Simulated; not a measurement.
# CH3Br (triplet): one geometry, many settings at distance Br1–H2 along a hydrogen transfer = 1.421 Å

What do other methods and options give for CH3Br (triplet) at this geometry, and how long do they take?

Computed with an electronic-structure code, Gaussian basis. Level: the settings change from run to run.

8 further runs of the same task are left out: 2 for a mislabelled method, 5 that didn't finish, 1 set aside as unsound or not needed.

## Step 1: What is computed

The geometry derives from fragments relaxed apart (PBE0/def2-TZVP) and kept rigid, so it is no stationary point. A hydrogen atom is moved between rigid fragments. No spin-orbit coupling is included. The filled d shell of Br may be among the frozen orbitals whatever the setting's name suggests; the logs give the count.

5 atoms, charge 0, spin multiplicity 3.

Atoms are counted from 1 here; the program's logs count them from 0.

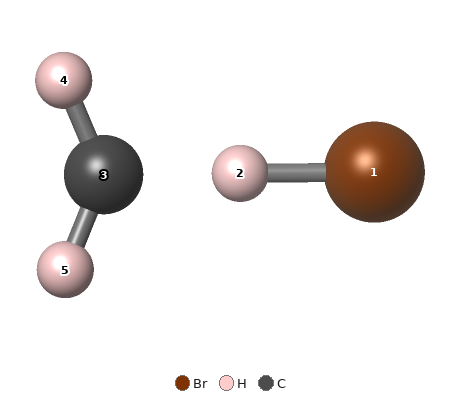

The structure; bromine brown, hydrogen pink, carbon dark grey; atoms are numbered from 1 in the order of the file.

As a file:

```xyz
5
charge 0, multiplicity 3
Br   -0.4478    0.0000    0.0000
H     0.9728    0.0000    0.0000
C     2.4212    0.0000    0.0000
H     2.8357    0.0000    0.9962
H     2.8357    0.0000   -0.9962
```

## Step 2: HF/6-31G

in.yaml

```yaml
crystal:
  periodic: [false, false, false]
  atoms:
    - {symbol: Br, position_ang: [-0.447760, 0.000000, 0.000000]}
    - {symbol: H, position_ang: [0.972840, 0.000000, 0.000000]}
    - {symbol: C, position_ang: [2.421240, 0.000000, 0.000000]}
    - {symbol: H, position_ang: [2.835708, 0.000000, 0.996161]}
    - {symbol: H, position_ang: [2.835708, 0.000000, -0.996161]}
basis:
  gaussian: {orbitals: 6-31G}
magnetization: {spin_polarized: true, initial_magnetization: 2}
hamiltonian: {xc: hf}
output: {orbitals: {seedname: orbitals}}
```

Started as:

```console
$ dft run in.yaml --threads 1 --pin off --events-out ev --progress --plain --max-ram 2393MiB
```

Output:

```text
Functional definition: HF
  name "HF"
  cite "Fock, Z. Phys. 61, 126 (1930) doi:10.1007/BF01340294"
  parent pbe
  exchange = exact_x
  correlation = 0
482 factors; integrals over basis functions are off by at most 5.1e-4 eV
mean field evaluation 1: about -71062.0992 eV, gradient 1.0e1 eV
mean field evaluation 2: about -71062.1002 eV, gradient 1.0e1 eV
mean field evaluation 4: about -71063.1292 eV, gradient 1.6e0 eV
mean field evaluation 8: about -71063.1663 eV, gradient 1.1e-3 eV
mean field -71063.16625903 eV, -2611.5231916751 hartree, gradient 1.7e-5 eV, S^2 2.038136; 0 other end points of the search recorded, 0 dependent functions left out
reference -71063.16625903 eV, -2611.5231916751 hartree; 23, 21 occupied and 21, 23 virtual orbitals, 482 factors
Total energy: -71063.16625903 eV, -2611.5231916751 hartree
```

It took 0.27 s on 1 thread of AMD EPYC 9R45, shared host.

From the report: ⟨S²⟩ of the determinant 2.038 (pure triplet: 2.00).

## Step 3: CCSD(T) on UHF/cc-pVDZ

in.yaml, as its differences from that of step 2:

```diff
@@ -9,5 +9,6 @@
 basis:
-  gaussian: {orbitals: 6-31G}
+  gaussian: {orbitals: cc-pVDZ}
 magnetization: {spin_polarized: true, initial_magnetization: 2}
-hamiltonian: {xc: hf}
-output: {orbitals: {seedname: orbitals}}
+correlation: {method: ccsd_t, electrons: outside_noble_gas}
+scf: {lower_state_search: off}
+output: {forces: true}
```

The command is unchanged.

Output, cut to the lines that bear on the results:

```text
Functional definition: HF
  name "HF"
  cite "Fock, Z. Phys. 61, 126 (1930) doi:10.1007/BF01340294"
  parent pbe
[...]
578 factors; integrals over basis functions are off by at most 1.2e-3 eV
[...]
mean field -71072.84826169 eV, -2611.8789987102 hartree, gradient 2.6e-6 eV, S^2 2.035458; 0 other end points of the search recorded, 0 dependent functions left out
15 core orbitals not correlated: weight in the atoms' cores, before any rotation towards them, 1.000 or more for the frozen orbitals, at most 0.000 for the correlated occupied ones
reference -71072.84826169 eV, -2611.8789987102 hartree; 8, 6 occupied and 33, 35 virtual orbitals, 578 factors
second order -6.27574966 eV of doubles, -0.00000000 eV of singles
cycle   1  -6.96535067 eV  change   -6.9e-1 eV  update   5.6e-2
[...]
cycle  12  -7.21672965 eV  change    1.0e-6 eV  update   7.7e-7
perturbative correction -0.13787816 eV, -0.0050669289 hartree
[...]
Total energy: -71080.20286950 eV, -2612.1492755621 hartree
Atom 0 at    -0.447760     0.000000     0.000000 Å, force    -2.972876     0.000000     0.000000 eV/Å
Atom 1 at     0.972840     0.000000     0.000000 Å, force     2.501326    -0.000000     0.000000 eV/Å
Atom 2 at     2.421240     0.000000     0.000000 Å, force    -0.295674    -0.000000    -0.000000 eV/Å
Atom 3 at     2.835708     0.000000     0.996161 Å, force     0.383612    -0.000000     0.493011 eV/Å
Atom 4 at     2.835708     0.000000    -0.996161 Å, force     0.383612    -0.000000    -0.493011 eV/Å
Dipole moment:     0.451450     0.000000     0.000000 e Å
Checks for a lower state left out: starts, cluster_reference, orbital_swaps, neighbouring_geometries, increment
```

It took 2.4 s on 1 thread of AMD EPYC 9R45, shared host.

From the report: ⟨S²⟩ of the determinant 2.035 (pure triplet: 2.00); correlation -7.3546 eV; T1 0.012; largest double amplitude 0.06.

## Step 4: BCCD on UHF/cc-pVDZ

in.yaml, as its differences from that of step 3:

```diff
@@ -11,4 +11,5 @@
 magnetization: {spin_polarized: true, initial_magnetization: 2}
-correlation: {method: ccsd_t, electrons: outside_noble_gas}
-scf: {lower_state_search: off}
+correlation: {method: bccd, electrons: outside_noble_gas}
+accuracy: high
+scf: {lower_state_search: full}
 output: {forces: true}
```

Same command.

Output, cut to the lines that bear on the results:

```text
Functional definition: HF
  name "HF"
  cite "Fock, Z. Phys. 61, 126 (1930) doi:10.1007/BF01340294"
  parent pbe
[...]
1136 factors; integrals over basis functions are off by at most 4.6e-9 eV
[...]
mean field -71072.84832185 eV, -2611.8790009210 hartree, gradient 1.7e-8 eV, S^2 2.035457; 4 other end points of the search recorded, 0 dependent functions left out
determinant -71072.84832185 eV, -2611.8790009210 hartree, with singles and doubles -71080.06462687 eV, -2612.1441952394 hartree
determinant -71069.42353416 eV, -2611.7531422948 hartree, with singles and doubles -71076.91670877 eV, -2612.0285113827 hartree
determinant -71069.41643940 eV, -2611.7528815672 hartree, with singles and doubles -71076.91541982 eV, -2612.0284640147 hartree
15 core orbitals not correlated: weight in the atoms' cores, before any rotation towards them, 1.000 or more for the frozen orbitals, at most 0.000 for the correlated occupied ones
reference -71072.84832185 eV, -2611.8790009210 hartree; 8, 6 occupied and 33, 35 virtual orbitals, 1136 factors
second order -6.27575585 eV of doubles, -0.00000000 eV of singles
cycle   1  -7.21128629 eV  change    5.0e-3 eV  update   3.9e-3
[...]
cycle  19  -7.21086211 eV  change   4.0e-10 eV  update  8.1e-10
[...]
Total energy: -71080.05918396 eV, -2612.1439952159 hartree
Atom 0 at    -0.447760     0.000000     0.000000 Å, force    -2.934377     0.000000     0.000000 eV/Å
Atom 1 at     0.972840     0.000000     0.000000 Å, force     2.406907    -0.000000    -0.000000 eV/Å
Atom 2 at     2.421240     0.000000     0.000000 Å, force    -0.203215    -0.000000     0.000000 eV/Å
Atom 3 at     2.835708     0.000000     0.996161 Å, force     0.365343     0.000000     0.455778 eV/Å
Atom 4 at     2.835708     0.000000    -0.996161 Å, force     0.365343    -0.000000    -0.455778 eV/Å
Dipole moment:     0.459865     0.000000     0.000000 e Å
```

It took 8.5 s on 1 thread of AMD EPYC 9R45, shared host; peak memory 0.38 GiB.

From the report: ⟨S²⟩ of the determinant 2.035 (pure triplet: 2.00); correlation -7.2109 eV; largest double amplitude 0.06.

## Step 5: All runs side by side

Where basis and cores are those of an earlier UCCSDT(Q)/cc-pVDZ run (-71080.2331 eV), and the state is the same kind, the miss against it is given.

| level | correlated | functions | energy (eV) | from UCCSDT(Q) (meV) | time |
| --- | --- | --- | --- | --- | --- |
| HF/6-31G |  | 44 | -71063.1663 |  | 0.27 s |
| CCSD(T) on UHF/cc-pVDZ | outside noble gas | 56 | -71080.2029 | 30.2 | 2.4 s |
| BCCD on UHF/cc-pVDZ | outside noble gas | 56 | -71080.0592 | 173.9 | 8.5 s |

## Step 6: What came out

| quantity | value |
| --- | --- |
| runs | 3 |
| quickest | HF/6-31G, 0.27 s |
| slowest | BCCD on UHF/cc-pVDZ, 8.5 s |

Total energies in different bases, with other cores or another treatment of relativity can't be set against each other. BCCD on UHF/cc-pVDZ took 32 times as long as HF/6-31G; the jobs differ in more than the method. Among the correlated runs with a miss given, it spans +30 to +174 meV.
